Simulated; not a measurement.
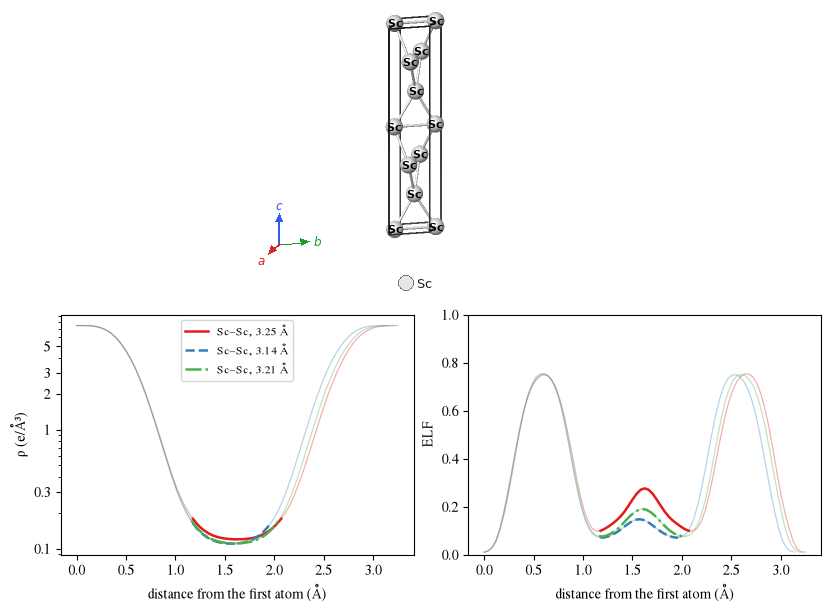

Figure 1: Sc. Valence charge density (pseudo) and electron localisation function along straight lines between neighbouring atoms. Thin, pale parts lie inside the atomic spheres. The structure is drawn too.

Space group P6₁22; a structure from a database of computed crystals, not necessarily the ambient phase.

These are results of an electronic-structure code, DFT PBE, plane waves, PAW, not measurements.

In a PAW calculation such maps are meaningful between the atoms, not at the nuclei.

**Compare the contacts.**

Sc–Sc (3.25 Å): the density is about 0.12 e/Å³ at the midpoint; the ELF is about 0.30 at the midpoint (no shared electron pair shows on this line).
Sc–Sc (3.14 Å): the density is about 0.11 e/Å³ at the midpoint; the ELF is about 0.15 at the midpoint: no localised pair shows between them.
Sc–Sc (3.21 Å): ρ is about 0.11 e/Å³ halfway; the ELF is about 0.20 at the midpoint; no shared electron pair shows on this line.

The run behind this (6 atoms in its input) needed 7.7 s (wall time) on one thread (processor not recorded). The program was a development build.
